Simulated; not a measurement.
# Au(NCMe)Me (C₃H₆AuN): single points with varied inputs

Aim: run Au(NCMe)Me (C₃H₆AuN) under a spread of inputs, and see what each costs and gives.

Method: the settings change from run to run; program: unnamed code, Gaussian basis.

## (1) The relaxed structure

The structure was relaxed beforehand with r2SCAN-D4/def2-SVP. Au takes a core potential in def2 sets; no spin-orbit term is included.

11 atoms, charge 0, spin multiplicity 1.

Atoms are counted from 1 here; the program's logs count them from 0.

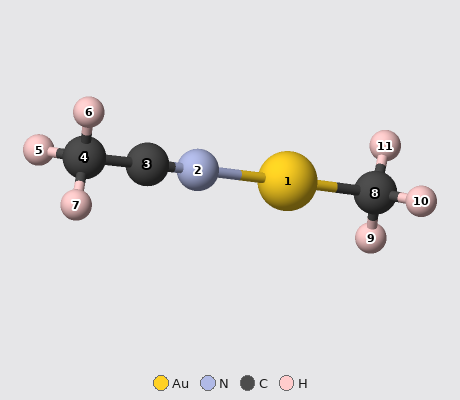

The structure; gold amber, nitrogen light blue, carbon dark grey, hydrogen pink; atoms are numbered from 1 in the order of the file.

## (2) BHLYP/def2-mTZVPP

Options: atoms shaken by 0.08 Å, a point charge of 1.00 e beside it.

in.yaml reads:

```yaml
crystal:
  periodic: [false, false, false]
  atoms:
    - {symbol: Au, position_ang: [-0.119399, -0.020874, -1.493955]}
    - {symbol: N, position_ang: [0.079032, 0.089148, 0.699244]}
    - {symbol: C, position_ang: [0.013549, 0.014140, 1.858993]}
    - {symbol: C, position_ang: [0.116844, -0.002501, 3.019405]}
    - {symbol: H, position_ang: [-0.592194, 1.047339, 3.501211]}
    - {symbol: H, position_ang: [1.010482, -0.010738, 3.632601]}
    - {symbol: H, position_ang: [-0.482546, -0.803420, 3.632495]}
    - {symbol: C, position_ang: [0.159376, 0.068191, -3.483724]}
    - {symbol: H, position_ang: [-1.106573, 0.065646, -3.828078]}
    - {symbol: H, position_ang: [0.402287, -0.809454, -3.840640]}
    - {symbol: H, position_ang: [0.440799, 0.795735, -3.760787]}
basis:
  gaussian: {orbitals: def2-mTZVPP, point_charges: [{charge: 1.00, position_ang: [4.684, -0.174, -0.244]}]}
hamiltonian: {xc: {name: BHLYP}}
scf: {omitted_lower_state_checks: [starts]}
```

Started as:

```console
$ dft run in.yaml --threads 4 --pin off --events-out ev --progress --plain --max-ram 3916MiB
```

The log of the run:

```text
Functional definition: BHLYP
  name "BHLYP"
  cite "Becke, J. Chem. Phys. 98, 1372 (1993) doi:10.1063/1.464304"
  cite "Becke, Phys. Rev. A 38, 3098 (1988) doi:10.1103/PhysRevA.38.3098"
  cite "Lee, Yang & Parr, Phys. Rev. B 37, 785 (1988) doi:10.1103/PhysRevB.37.785"
  parameter a = 0.5
  exchange = (1 - a)*b88_x + a*exact_x
  correlation = lyp_c
these checks for a lower state are left out or cut short: starts
1664 factors; their error is unknown
mean field evaluation 1: about -8371.3152 eV, gradient 6.3e1 eV
mean field evaluation 2: about -8371.0573 eV, gradient 6.4e1 eV
mean field evaluation 4: about -8380.8036 eV, gradient 5.2e0 eV
mean field evaluation 8: about -8380.8618 eV, gradient 6.3e-2 eV
mean field evaluation 16: about -8380.9947 eV, gradient 1.5e-4 eV
mean field -8380.99470038 eV, -307.9958743968 hartree, gradient 3.4e-5 eV, S^2 0.000000; 0 other end points of the search recorded, 0 dependent functions left out
reference -8380.99489373 eV, -307.9958815022 hartree; 25, 25 occupied and 122, 122 virtual orbitals, 1664 factors
Total energy: -8380.99489373 eV, -307.9958815022 hartree
Checks for a lower state left out: starts
```

It took 1.8 s on 4 threads of Arm Neoverse V1, shared host.

## (3) B2PLYP/def2-mTZVP

This run has atoms shaken by 0.08 Å.

in.yaml reads:

```yaml
crystal:
  periodic: [false, false, false]
  atoms:
    - {symbol: Au, position_ang: [0.006208, -0.015841, -1.434588]}
    - {symbol: N, position_ang: [0.070508, 0.133178, 0.670458]}
    - {symbol: C, position_ang: [0.113568, 0.016026, 1.814068]}
    - {symbol: C, position_ang: [0.013242, -0.136278, 3.350046]}
    - {symbol: H, position_ang: [-0.386154, 0.846190, 3.610069]}
    - {symbol: H, position_ang: [1.107077, 0.069487, 3.621150]}
    - {symbol: H, position_ang: [-0.697022, -0.986355, 3.587407]}
    - {symbol: C, position_ang: [-0.057216, -0.088133, -3.480121]}
    - {symbol: H, position_ang: [-0.896748, 0.006409, -3.893397]}
    - {symbol: H, position_ang: [0.564266, -0.857201, -3.758173]}
    - {symbol: H, position_ang: [0.573688, 0.905154, -3.821079]}
basis:
  gaussian: {orbitals: def2-mTZVP}
hamiltonian: {xc: {name: B2PLYP}}
output: {forces: true}
```

Same command.

The log of the run (excerpt; [...] marks lines left out):

```text
Functional definition: B2PLYP
  name "B2PLYP"
  cite "Grimme, J. Chem. Phys. 124, 034108 (2006) doi:10.1063/1.2148954"
  cite "Becke, Phys. Rev. A 38, 3098 (1988) doi:10.1103/PhysRevA.38.3098"
  cite "Lee, Yang & Parr, Phys. Rev. B 37, 785 (1988) doi:10.1103/PhysRevB.37.785"
[...]
1328 factors; integrals over basis functions are off by at most 1.1e-3 eV
[...]
mean field -8372.63923271 eV, -307.6888166234 hartree, gradient 7.1e-6 eV, S^2 0.000000; 0 other end points of the search recorded, 0 dependent functions left out
4 core orbitals not correlated: weight in the atoms' cores, before any rotation towards them, 1.000 or more for the frozen orbitals, at most 0.000 for the correlated occupied ones
reference -8372.63942287 eV, -307.6888236115 hartree; 21, 21 occupied and 105, 105 virtual orbitals, 1328 factors
second order -26.68475372 eV of doubles, -0.00000000 eV of singles
[...]
Atom 1 at     0.070508     0.133178     0.670458 Å, force     0.223130    -0.165285    -0.720071 eV/Å
Atom 2 at     0.113568     0.016026     1.814068 Å, force    -0.772162    -0.650328     2.440042 eV/Å
Atom 3 at     0.013242    -0.136278     3.350046 Å, force     1.114173     1.838974    -2.850724 eV/Å
Atom 4 at    -0.386154     0.846190     3.610069 Å, force    -0.707552    -0.337486     0.380875 eV/Å
Atom 5 at     1.107077     0.069487     3.621150 Å, force    -1.508147    -1.767326     0.546606 eV/Å
Atom 6 at    -0.697022    -0.986355     3.587407 Å, force     1.690251     0.911268     0.204165 eV/Å
Atom 7 at    -0.057216    -0.088133    -3.480121 Å, force     7.713924     3.899496     3.693629 eV/Å
Atom 8 at    -0.896748     0.006409    -3.893397 Å, force    -6.903281     0.173895    -3.298283 eV/Å
Atom 9 at     0.564266    -0.857201    -3.758173 Å, force     0.907477    -2.076772    -1.092019 eV/Å
Atom 10 at     0.573688     0.905154    -3.821079 Å, force    -1.422458    -2.122717     0.754878 eV/Å
Dipole moment:     0.014375    -0.011942     1.678362 e Å
```

Wall time 7.5 s (4 threads of Arm Neoverse V1, shared host).

Largest force 9.400 eV/Å, dipole 8.06 D.

## (4) LC-wPBE/def2-SVP

Set apart from the defaults: charge +1, multiplicity 2.

in.yaml reads:

```yaml
crystal:
  periodic: [false, false, false]
  atoms:
    - {symbol: Au, position_ang: [0.013290, 0.011610, -1.439512]}
    - {symbol: N, position_ang: [0.014306, 0.014608, 0.621742]}
    - {symbol: C, position_ang: [0.004115, 0.005419, 1.781877]}
    - {symbol: C, position_ang: [-0.007799, -0.005135, 3.229222]}
    - {symbol: H, position_ang: [-0.550739, 0.873231, 3.609639]}
    - {symbol: H, position_ang: [1.022000, 0.018767, 3.616476]}
    - {symbol: H, position_ang: [-0.504240, -0.915900, 3.596783]}
    - {symbol: C, position_ang: [0.003116, 0.000511, -3.459629]}
    - {symbol: H, position_ang: [-1.029060, -0.014350, -3.849280]}
    - {symbol: H, position_ang: [0.529032, -0.887295, -3.850232]}
    - {symbol: H, position_ang: [0.505978, 0.898535, -3.857096]}
basis:
  gaussian: {orbitals: def2-SVP}
total_charge: 1
magnetization: {spin_polarized: true, initial_magnetization: 1}
hamiltonian: {xc: {name: LC-wPBE}}
```

Same command.

The log of the run (excerpt; [...] marks lines left out):

```text
Functional definition: LC-wPBE
  name "LC-wPBE"
  cite "Vydrov & Scuseria, J. Chem. Phys. 125, 234109 (2006) doi:10.1063/1.2409292"
  cite "Heyd & Scuseria, J. Chem. Phys. 120, 7274 (2004) doi:10.1063/1.1668634"
  cite "Ernzerhof & Perdew, J. Chem. Phys. 109, 3313 (1998) doi:10.1063/1.476928"
  cite "Perdew, Burke & Ernzerhof, Phys. Rev. Lett. 77, 3865 (1996) doi:10.1103/PhysRevLett.77.3865"
  parent pbe
[...]
1314 factors; their error is unknown
393 factors; integrals over basis functions are off by at most 5.9e-5 eV
[...]
mean field -8378.12329832 eV, -307.8903523173 hartree, gradient 8.9e-5 eV, S^2 0.756809; 4 other end points of the search recorded, 0 dependent functions left out
reference -8378.12329833 eV, -307.8903523176 hartree; 25, 24 occupied and 93, 94 virtual orbitals, 1314 factors
Total energy: -8378.12329833 eV, -307.8903523176 hartree
```

Wall time 3.9 s (4 threads of Arm Neoverse V1, shared host).

⟨S²⟩ 0.757.

## (5) r2SCAN/def2-SVP

This run has D4 dispersion.

Edit in.yaml of step 4 so:

```diff
@@ -16,4 +16,3 @@
   gaussian: {orbitals: def2-SVP}
-total_charge: 1
-magnetization: {spin_polarized: true, initial_magnetization: 1}
-hamiltonian: {xc: {name: LC-wPBE}}
+hamiltonian: {xc: {name: r2SCAN}, dispersion: d4}
+scf: {omitted_lower_state_checks: [starts]}
```

The command is unchanged.

The log of the run (excerpt; [...] marks lines left out):

```text
Functional definition: r2SCAN
  name "r2SCAN"
  cite "Furness, Kaplan, Ning, Perdew & Sun, J. Phys. Chem. Lett. 11, 8208 (2020) doi:10.1021/acs.jpclett.0c02405"
  cite "Furness, Kaplan, Ning, Perdew & Sun, J. Phys. Chem. Lett. 11, 9248 (2020) doi:10.1021/acs.jpclett.0c03077"
  parent r2scan
[...]
1314 factors; their error is unknown
[...]
mean field -8387.74108301 eV, -308.2437993853 hartree, gradient 5.5e-5 eV, S^2 0.000000; 0 other end points of the search recorded, 0 dependent functions left out
reference -8387.74109716 eV, -308.2437999057 hartree; 25, 25 occupied and 93, 93 virtual orbitals, 1314 factors
Total energy: -8387.78996904 eV, -308.2455959139 hartree
Checks for a lower state left out: starts
```

It took 2.4 s on 4 threads of Arm Neoverse V1, shared host.

## (6) All runs side by side

```csv
level,charge,multiplicity,geometry,functions,energy (eV),time
BHLYP/def2-mTZVPP,0,1,"shaken, point charge",147,-8380.995,1.8 s
B2PLYP/def2-mTZVP,0,1,shaken,130,-8379.844,7.5 s
LC-wPBE/def2-SVP,1,2,relaxed,118,-8378.123,3.9 s
r2SCAN/def2-SVP,0,1,relaxed,118,-8387.790,2.4 s
```

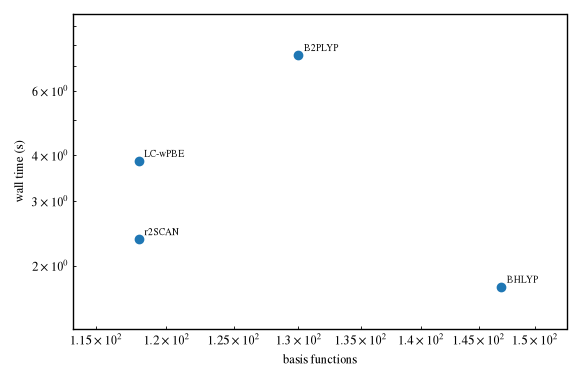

Wall time against the number of basis functions (shared host).

## (7) Summary of results

| quantity | value |
| --- | --- |
| runs | 4 |
| quickest | BHLYP/def2-mTZVPP, 1.8 s |
| slowest | B2PLYP/def2-mTZVP, 7.5 s |

In words: The runs differ in state or geometry as well as level, so their energies can't be set against each other. Run time spans a factor of 4, from BHLYP/def2-mTZVPP to B2PLYP/def2-mTZVP. The jobs differ in tasks and options as well as level.
